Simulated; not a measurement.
# BGeH4 (doublet): one geometry, many settings at a displaced geometry (v2)

Aim: run BGeH4 (doublet) at one geometry under a spread of methods and options, and see what each costs and gives.

Program: an electronic-structure code, Gaussian basis. Level of theory: the settings change from run to run. These are calculated values, not measurements.

10 further runs of the same task are left out: 5 that didn't finish, 5 set aside as unsound or not needed.

## 1. The geometry

The geometry is a PBE0/def2-TZVP stationary point (not a proven minimum) with its atoms shifted at random (size 0.100 Å). No spin-orbit coupling is included. The filled d shell of Ge may be among the frozen orbitals whatever the setting's name suggests; the logs give the count.

6 atoms, charge 0, spin multiplicity 2.

Atoms are counted from 1 here; the program's logs count them from 0.

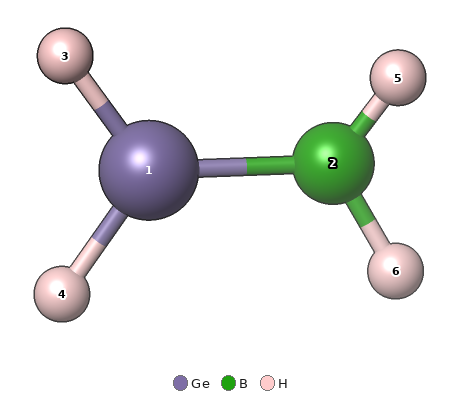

The structure; germanium purple, boron green, hydrogen pink; atoms are numbered from 1 in the order of the file.

## 2. HF/def2-SVP

File in.yaml:

```yaml
crystal:
  periodic: [false, false, false]
  atoms:
    - {symbol: Ge, position_ang: [0.022406, 0.002191, 0.282265]}
    - {symbol: B, position_ang: [-0.142468, 0.010565, -1.679698]}
    - {symbol: H, position_ang: [-0.065848, 1.233399, 1.170326]}
    - {symbol: H, position_ang: [0.017261, -1.332386, 1.188540]}
    - {symbol: H, position_ang: [-0.085798, 0.946108, -2.351956]}
    - {symbol: H, position_ang: [0.047732, -1.118367, -2.332990]}
basis:
  gaussian: {orbitals: def2-SVP}
magnetization: {spin_polarized: true, initial_magnetization: 1}
hamiltonian: {xc: hf}
output: {forces: true, orbitals: {seedname: orbitals}}
```

The run is started by

```sh
dft run in.yaml --threads 1 --pin off --events-out ev --progress --plain --max-ram 2393MiB
```

Log:

```text
Functional definition: HF
  name "HF"
  cite "Fock, Z. Phys. 61, 126 (1930) doi:10.1007/BF01340294"
  parent pbe
  exchange = exact_x
  correlation = 0
668 factors; integrals over basis functions are off by at most 1.2e-3 eV
mean field evaluation 1: about -57197.8515 eV, gradient 1.0e1 eV
mean field evaluation 2: about -57197.8685 eV, gradient 1.0e1 eV
mean field evaluation 4: about -57198.9517 eV, gradient 1.9e0 eV
mean field evaluation 8: about -57199.0099 eV, gradient 1.8e-1 eV
mean field -57199.01167020 eV, -2102.0249079971 hartree, gradient 1.8e-5 eV, S^2 0.761121; 0 other end points of the search recorded, 0 dependent functions left out
the calculation of the forces begins
reference -57199.01167020 eV, -2102.0249079971 hartree; 21, 20 occupied and 45, 46 virtual orbitals, 668 factors
Total energy: -57199.01167020 eV, -2102.0249079971 hartree
Atom 0 at     0.022406     0.002191     0.282265 Å, force    -0.087806    -1.097563     1.232258 eV/Å
Atom 1 at    -0.142468     0.010565    -1.679698 Å, force     1.055449    -3.090568    -1.335797 eV/Å
Atom 2 at    -0.065848     1.233399     1.170326 Å, force    -0.036932     0.119522     0.085620 eV/Å
Atom 3 at     0.017261    -1.332386     1.188540 Å, force    -0.011053     1.085778    -0.808371 eV/Å
Atom 4 at    -0.085798     0.946108    -2.351956 Å, force    -0.292074     1.222910    -0.444412 eV/Å
Atom 5 at     0.047732    -1.118367    -2.332990 Å, force    -0.627584     1.759921     1.270703 eV/Å
Dipole moment:    -0.029776     0.067140     0.124938 e Å
```

Run time: 1 s. Hardware: 1 thread of Arm Neoverse V1, shared host.

From the report: ⟨S²⟩ of the determinant 0.761 (pure doublet: 0.75).

## 3. CCSD(T) on ROHF/6-31G*

in.yaml, as its differences from that of step 2:

```diff
@@ -10,5 +10,5 @@
 basis:
-  gaussian: {orbitals: def2-SVP}
-magnetization: {spin_polarized: true, initial_magnetization: 1}
-hamiltonian: {xc: hf}
-output: {forces: true, orbitals: {seedname: orbitals}}
+  gaussian: {orbitals: "6-31G*"}
+magnetization: {spin_polarized: false, initial_magnetization: 1}
+correlation: {method: ccsd_t, electrons: outside_noble_gas}
+output: {forces: true}
```

Same command.

Log, shortened:

```text
Functional definition: HF
  name "HF"
  cite "Fock, Z. Phys. 61, 126 (1930) doi:10.1007/BF01340294"
  parent pbe
[...]
577 factors; integrals over basis functions are off by at most 7.8e-4 eV
[...]
mean field -57198.66495415 eV, -2102.0121664172 hartree, gradient 9.4e-6 eV, S^2 0.750000; 0 other end points of the search recorded, 0 dependent functions left out
15 core orbitals not correlated: weight in the atoms' cores, before any rotation towards them, 1.000 or more for the frozen orbitals, at most 0.000 for the correlated occupied ones
reference -57198.66495415 eV, -2102.0121664172 hartree; 6, 5 occupied and 37, 38 virtual orbitals, 577 factors
second order -3.95948754 eV of doubles, -0.03872126 eV of singles
cycle   1  -4.65472497 eV  change   -6.6e-1 eV  update   6.9e-2
[...]
cycle  13  -4.94313378 eV  change    1.6e-6 eV  update   1.6e-6
perturbative correction -0.14050815 eV, -0.0051635793 hartree
[...]
Total energy: -57203.74859608 eV, -2102.1989868124 hartree
Atom 0 at     0.022406     0.002191     0.282265 Å, force    -0.136568    -1.077400     0.562507 eV/Å
Atom 1 at    -0.142468     0.010565    -1.679698 Å, force     0.988001    -2.907772    -1.234641 eV/Å
Atom 2 at    -0.065848     1.233399     1.170326 Å, force    -0.030536     0.508412     0.383126 eV/Å
Atom 3 at     0.017261    -1.332386     1.188540 Å, force     0.017593     0.662284    -0.491423 eV/Å
Atom 4 at    -0.085798     0.946108    -2.351956 Å, force    -0.262115     1.174082    -0.420870 eV/Å
Atom 5 at     0.047732    -1.118367    -2.332990 Å, force    -0.576374     1.640393     1.201301 eV/Å
Dipole moment:    -0.016195     0.055063     0.171859 e Å
```

It took 5.5 s on 1 thread of Arm Neoverse V1, shared host.

From the report: correlation -5.0836 eV; T1 0.019; largest double amplitude 0.03.

## 4. CCSD(T) on UHF/cc-pVDZ

in.yaml, as its differences from that of step 3:

```diff
@@ -10,5 +10,4 @@
 basis:
-  gaussian: {orbitals: "6-31G*"}
-magnetization: {spin_polarized: false, initial_magnetization: 1}
-correlation: {method: ccsd_t, electrons: outside_noble_gas}
-output: {forces: true}
+  gaussian: {orbitals: cc-pVDZ}
+magnetization: {spin_polarized: true, initial_magnetization: 1}
+correlation: {method: ccsd_t, electrons: valence}
```

Same command.

Log, shortened:

```text
Functional definition: HF
  name "HF"
  cite "Fock, Z. Phys. 61, 126 (1930) doi:10.1007/BF01340294"
  parent pbe
[...]
630 factors; integrals over basis functions are off by at most 1.2e-3 eV
[...]
mean field -57205.86009513 eV, -2102.2765829714 hartree, gradient 1.6e-6 eV, S^2 0.760912; 0 other end points of the search recorded, 0 dependent functions left out
10 core orbitals not correlated: weight in the atoms' cores, before any rotation towards them, 1.000 or more for the frozen orbitals, at most 0.000 for the correlated occupied ones
reference -57205.86009513 eV, -2102.2765829714 hartree; 11, 10 occupied and 40, 41 virtual orbitals, 630 factors
second order -5.19429007 eV of doubles, -0.00000000 eV of singles
cycle   1  -5.94520458 eV  change   -7.5e-1 eV  update   7.1e-2
[...]
cycle  10  -6.26483126 eV  change    2.8e-6 eV  update   2.0e-5
perturbative correction -0.17807342 eV, -0.0065440775 hartree
Total energy: -57212.30299981 eV, -2102.5133553513 hartree
```

It took 4.8 s on 1 thread of Arm Neoverse V1, shared host.

From the report: ⟨S²⟩ of the determinant 0.761 (pure doublet: 0.75); correlation -6.4429 eV; T1 0.012; largest double amplitude 0.04.

## 5. CCSD on UHF/6-31G*

in.yaml, as its differences from that of step 4:

```diff
@@ -10,4 +10,5 @@
 basis:
-  gaussian: {orbitals: cc-pVDZ}
+  gaussian: {orbitals: "6-31G*"}
 magnetization: {spin_polarized: true, initial_magnetization: 1}
-correlation: {method: ccsd_t, electrons: valence}
+correlation: {method: ccsd, electrons: outside_noble_gas}
+output: {forces: true}
```

Launched as before.

Log, shortened:

```text
Functional definition: HF
  name "HF"
  cite "Fock, Z. Phys. 61, 126 (1930) doi:10.1007/BF01340294"
  parent pbe
[...]
577 factors; integrals over basis functions are off by at most 7.8e-4 eV
[...]
mean field -57198.73832493 eV, -2102.0148627438 hartree, gradient 6.5e-6 eV, S^2 0.761023; 0 other end points of the search recorded, 0 dependent functions left out
15 core orbitals not correlated: weight in the atoms' cores, before any rotation towards them, 1.000 or more for the frozen orbitals, at most 0.000 for the correlated occupied ones
reference -57198.73832493 eV, -2102.0148627438 hartree; 6, 5 occupied and 37, 38 virtual orbitals, 577 factors
second order -3.91866270 eV of doubles, -0.00000000 eV of singles
cycle   1  -4.57568238 eV  change   -6.6e-1 eV  update   7.0e-2
[...]
cycle  13  -4.87399057 eV  change    1.7e-6 eV  update   1.8e-6
[...]
Total energy: -57203.61231550 eV, -2102.1939785934 hartree
Atom 0 at     0.022406     0.002191     0.282265 Å, force    -0.131671    -1.078796     0.588753 eV/Å
Atom 1 at    -0.142468     0.010565    -1.679698 Å, force     1.003360    -2.919090    -1.239484 eV/Å
Atom 2 at    -0.065848     1.233399     1.170326 Å, force    -0.032895     0.483397     0.358339 eV/Å
Atom 3 at     0.017261    -1.332386     1.188540 Å, force     0.013987     0.690272    -0.517330 eV/Å
Atom 4 at    -0.085798     0.946108    -2.351956 Å, force    -0.267227     1.149201    -0.406747 eV/Å
Atom 5 at     0.047732    -1.118367    -2.332990 Å, force    -0.585554     1.675016     1.216469 eV/Å
Dipole moment:    -0.018373     0.055262     0.163026 e Å
```

Wall time 4.2 s (1 thread of Arm Neoverse V1, shared host).

From the report: ⟨S²⟩ of the determinant 0.761 (pure doublet: 0.75); correlation -4.8740 eV; T1 0.018; largest double amplitude 0.03.

## 6. The runs in one table

| level | correlated | functions | energy (eV) | time |
| --- | --- | --- | --- | --- |
| HF/def2-SVP |  | 66 | -57199.0117 | 1 s |
| CCSD(T) on ROHF/6-31G* | outside noble gas | 58 | -57203.7486 | 5.5 s |
| CCSD(T) on UHF/cc-pVDZ | valence | 61 | -57212.3030 | 4.8 s |
| CCSD on UHF/6-31G* | outside noble gas | 58 | -57203.6123 | 4.2 s |

## 7. Summary of results

```
quantity                          value
    runs                              4
quickest               HF/def2-SVP, 1 s
 slowest  CCSD(T) on ROHF/6-31G*, 5.5 s
```

**Reading.** Total energies in different bases, with other cores or another treatment of relativity can't be set against each other. CCSD(T) on ROHF/6-31G* took 5 times as long as HF/def2-SVP; the jobs differ in more than the method.
